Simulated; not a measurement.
# Cr_Ca in CaO (Fm-3m): charge-transition levels and formation energies

Aim: at which Fermi levels does Cr_Ca in CaO (Fm-3m) change its charge? The model is a cell of 54 host atoms with 1 Ca taken out and 1 Cr put in.

Main program and level: unnamed code; place-levels on r2SCAN runs: charge-transition levels and formation energies with image-charge correction and potential alignment at the atomic sites; PAW set soft_1.

In doubt: warnings of the run leave room for a lower electronic state (in some of the runs), so energies may not be the lowest and differences between runs may mislead.

## 1. Starting point

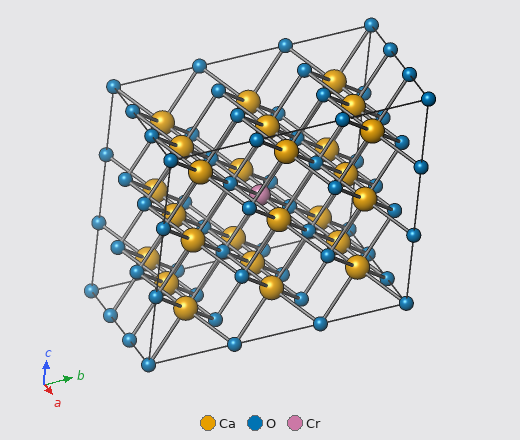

The cell as given, slightly off an axis (calcium orange, oxygen blue, chromium pink). Bonds to atoms that aren't drawn are left out. Some periodic images of atoms are drawn too.

The cell holds 54 atoms: 26 Ca, 27 O and 1 Cr. Its edges and angles: a = 10.173 Å, b = 10.173 Å, c = 10.173 Å, α = 60.0°, β = 60.0°, γ = 60.0°. It derives from CaO (space group Fm-3m). Nearest the centre at fractional (0.667, 0.667, 0.333): Cr51 at 0.00 Å, O28 at 2.40 Å, O44 at 2.40 Å, O32 at 2.40 Å, O34 at 2.40 Å, O46 at 2.40 Å, O50 at 2.40 Å, Ca21 at 3.39 Å.

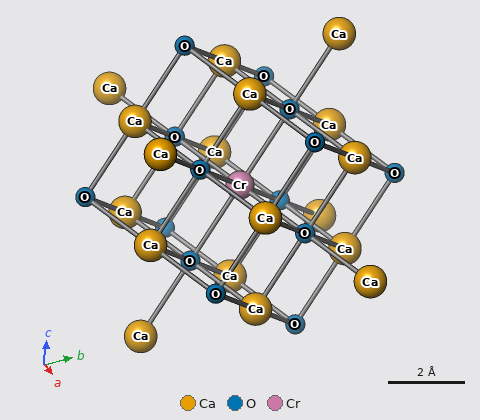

The atoms within 5 Å of the centre.

The host's dielectric constants go in as inputs: 3.85 for the electrons alone, 16.67 with the ions, computed on the host (DFPT, PBEsol, on the r2SCAN cell), and a cell off the functional's own equilibrium shifts the ionic part.

The cell's shortest repeat is 10.2 Å.

## 2. Charge states

Levels follow from differences of total energies between charge states, each relaxed by itself.

Each atom starts 0.05 Å or so off its site in a random direction: a symmetric start keeps its symmetry, and would miss off-centre moves and Jahn–Teller distortions. Forces are taken at one point at (¼, ¼, ¼). The cell holds 1 electron more than the neutral one, with a uniform background that keeps it neutral on the whole. The electron count is odd, so at least one spin is unpaired; this run locks the moment at 1 μB.

The sampling was tested on the host first: at the k-points planned (1x1x1 shifted 0.25 0.25 0.25) its energy lies 0.005 eV an atom from the dense-mesh value, under the bound of 0.02 eV set for this test; that bounds the host's error, not the defect's.

One of the inputs; charge, spin and start change from state to state.

Input file qm1_M1.relax/input.yaml:

```yaml
crystal:
  lattice:
    - [0.0, 7.19307716, 7.19307716]
    - [7.19307716, 0.0, 7.19307716]
    - [7.19307716, 7.19307716, 0.0]
  atoms:
    - { symbol: Ca, position: [0.0, 0.0, 0.0] }
    - { symbol: O, position: [0.16666667, 0.16666667, 0.16666667] }
[... 6 atom lines left out ...]
    - { symbol: Ca, position: [0.0, 0.33333333, 0.33333333] }
[... 3 atom lines left out ...]
    - { symbol: Ca, position: [0.0, 0.66666667, 0.0] }
[... 1 atom line left out ...]
    - { symbol: Ca, position: [0.0, 0.66666667, 0.33333333] }
[... 5 atom lines left out ...]
    - { symbol: Ca, position: [0.33333333, 0.0, 0.33333333] }
[... 4 atom lines left out ...]
    - { symbol: O, position: [0.5, 0.5, 0.16666667] }
[... 1 atom line left out ...]
    - { symbol: O, position: [0.5, 0.5, 0.5] }
[... 3 atom lines left out ...]
    - { symbol: O, position: [0.5, 0.83333333, 0.16666667] }
    - { symbol: Ca, position: [0.33333333, 0.66666667, 0.33333333] }
    - { symbol: O, position: [0.5, 0.83333333, 0.5] }
    - { symbol: Ca, position: [0.33333333, 0.66666667, 0.66666667] }
[... 1 atom line left out ...]
    - { symbol: Ca, position: [0.66666667, 0.0, 0.0] }
[... 1 atom line left out ...]
    - { symbol: Ca, position: [0.66666667, 0.0, 0.33333333] }
[... 4 atom lines left out ...]
    - { symbol: O, position: [0.83333333, 0.5, 0.16666667] }
    - { symbol: Ca, position: [0.66666667, 0.33333333, 0.33333333] }
    - { symbol: O, position: [0.83333333, 0.5, 0.5] }
    - { symbol: Ca, position: [0.66666667, 0.33333333, 0.66666667] }
[... 1 atom line left out ...]
    - { symbol: Ca, position: [0.66666667, 0.66666667, 0.0] }
    - { symbol: O, position: [0.83333333, 0.83333333, 0.16666667] }
    - { symbol: Cr, position: [0.66666667, 0.66666667, 0.33333333], spin: 1.0 }
[... 1 atom line left out ...]
    - { symbol: Ca, position: [0.66666667, 0.66666667, 0.66666667] }
    - { symbol: O, position: [0.83333333, 0.83333333, 0.83333333] }
  host:
    repeats: [3, 3, 3]
    atoms:
      - { symbol: Ca, position: [0.0, 0.0, 0.0] }
      - { symbol: O, position: [0.5, 0.5, 0.5] }
total_charge: -1
basis:
  ecutwfc: 500
  xc_grid: 2
hamiltonian:
  xc: r2scan
  pseudopotentials: { kind: paw, paw: { folder: soft_1 } }
kpoints:
  mp_grid: { grid: [1, 1, 1], shift: [0.25, 0.25, 0.25] }
magnetization:
  spin_polarized: true
  initial_magnetization: 1
  spin_locking: { lock_magnetization: hard }
scf:
  occupations: { method: fixed }
  max_iter: 100
output:
  forces: true
  charged_corrections:
    epsilon: 3.85
    static_epsilon: 16.67
    defect_position: [0.666667, 0.666667, 0.333333]
relax:
  f_tol: 0.02
  max_steps: 80
  random_displacement: { amplitude: 0.05, seed: 5568 }
checkpoint:
  write: "../qm1_M1.relax.run"
  compress: false
  write_wavefunctions: true
  write_every: 100000
```

Started as:

```sh
$ dft run input.yaml --threads 8 --pin off --max-ram 15073MiB --backend cpu --events-out ev --progress --plain --runs-dir out
```

Defect states can disperse in a cell of this size, so the energy is taken again at a 2×2×2 shifted mesh, on the relaxed structure.

The run of this state that the levels use, under r2SCAN:

Input file qm1_M1.point/input.yaml:

```yaml
crystal:
  checkpoint: "../qm1_M1.relax.run"
  host: checkpoint
total_charge: -1
basis:
  ecutwfc: 500
  xc_grid: 2
hamiltonian:
  xc: r2scan
  pseudopotentials: { kind: paw, paw: { folder: soft_1 } }
kpoints:
  mp_grid: { grid: [2, 2, 2], shift: [0.5, 0.5, 0.5] }
magnetization:
  spin_polarized: true
  initial_magnetization: 1
  spin_locking: { lock_magnetization: hard }
scf:
  occupations: { method: fermi_dirac, width: 0.01 }
  max_iter: 100
output:
  forces: true
  eigenvalues: true
  charged_corrections:
    epsilon: 3.85
    static_epsilon: 16.67
    defect_position: [0.666667, 0.666667, 0.333333]
  eigenstates: { localisation: true }
  populations: true
  efg: {}
checkpoint:
  read: "../qm1_M1.relax.run"
  write: "../qm1_M1.point.run"
  compress: false
  write_wavefunctions: false
  write_every: 100000
```

Relaxations under r2SCAN at one point at (¼, ¼, ¼); times on 8 threads of Arm Neoverse V2, shared host:

```tsv
charge	moment (μB)	occupations	outcome	steps	largest displacement against the far atoms (Å)	time
−1	1	fixed	converged	8	0.05	3.6 min
−1	5	fixed	converged	14	0.20	3.7 min
−1	3	fixed	converged	8	0.18	2.4 min
0	0	fixed	converged	7	0.13	74 s
0	4	fixed	converged	11	0.19	2.7 min
0	2	fixed	converged	10	0.25	4.8 min
+1	1	fixed	converged	7	0.26	3.5 min
+1	3	fixed	converged	5	0.25	92 s
+2	0	fixed	not converged	-	-	47 s
+2	0	fermi-dirac	converged	25	0.63	5.5 min
+2	2	fixed	converged	13	0.42	4.1 min
```

Single points under r2SCAN at a 2×2×2 shifted mesh; times on 8 threads of Arm Neoverse V2, shared host:

```tsv
charge	moment (μB)	occupations	outcome	time
−1	1	fermi-dirac	converged	2.6 min
−1	5	fermi-dirac	converged	2 min
−1	3	fermi-dirac	converged	1.9 min
0	0	fermi-dirac	converged	53 s
0	4	fermi-dirac	converged	1.8 min
0	2	fermi-dirac	converged	2.9 min
+1	1	fermi-dirac	converged	2.8 min
+1	3	fermi-dirac	converged	1.7 min
+2	0	fermi-dirac	converged	43 s
+2	2	fermi-dirac	converged	1.8 min
```

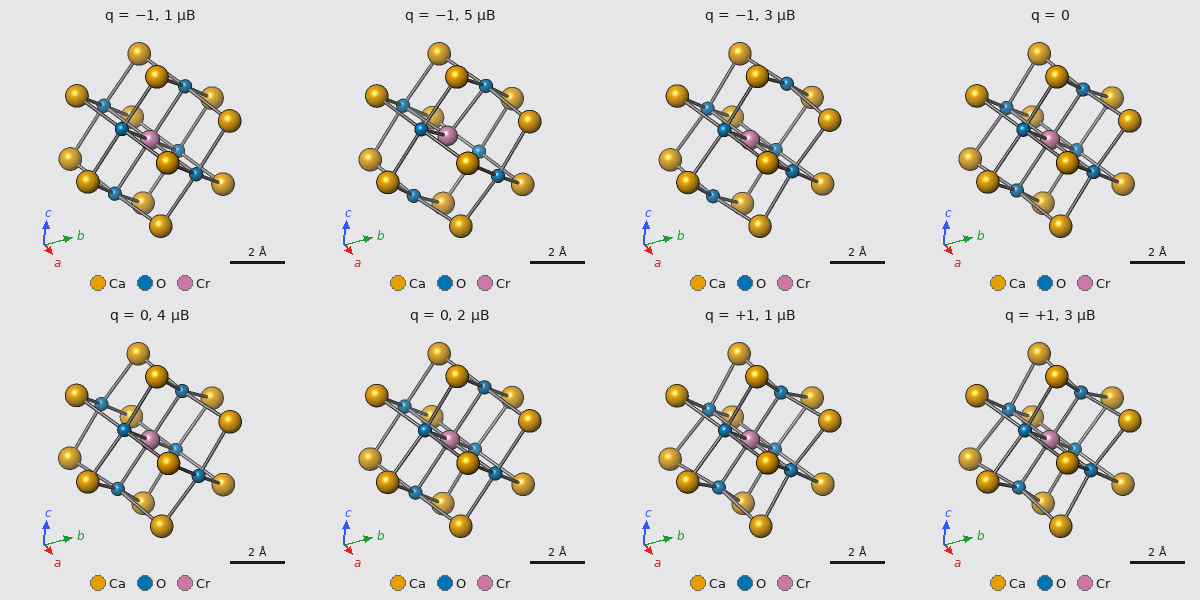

The structures near the centre after relaxation with r2SCAN, by charge.

Distances (Å) from Cr51 to the nearest atoms after relaxation with r2SCAN:

```tsv
charge	moment (μB)	1.	2.	3.	4.	5.	6.
−1	1	O 2.41	O 2.41	O 2.41	O 2.41	O 2.41	O 2.41
−1	5	O 2.31	O 2.37	O 2.38	O 2.59	O 2.60	O 2.66
−1	3	O 2.22	O 2.22	O 2.22	O 2.22	O 2.54	O 2.55
0	0	O 2.27	O 2.27	O 2.28	O 2.28	O 2.28	O 2.28
0	4	O 2.21	O 2.21	O 2.21	O 2.21	O 2.54	O 2.55
0	2	O 2.15	O 2.15	O 2.37	O 2.37	O 2.37	O 2.37
+1	1	O 2.14	O 2.14	O 2.14	O 2.14	O 2.14	O 2.14
+1	3	O 2.14	O 2.15	O 2.15	O 2.15	O 2.15	O 2.15
+2	0	O 1.78	O 1.78	O 1.98	O 1.98	O 2.58	O 2.58
+2	2	O 1.98	O 1.98	O 1.98	O 1.99	O 2.14	O 2.14
```

[end of part 1 of 2]

[Logs are printed without paths, hosts, clocks, repeated set-up lines and the standing remarks that a program may print on its own settings, such as how far it seeks lower states.]

[Hosts, paths, dates, database ids (printed as entryN), source tags and the programs' standing remarks are cut or masked in the printed files.]

[Where a table of states has a column of steps, it counts the stored structures, which are thinned; the runs took as many ionic steps or more.]

[A defect's name tells the site on which it was built; relaxed atoms can leave that site.]

[For some hosts the program warned that the k-mesh of the response run may be too coarse for force constants and the static dielectric constant; such warnings are not shown here.]
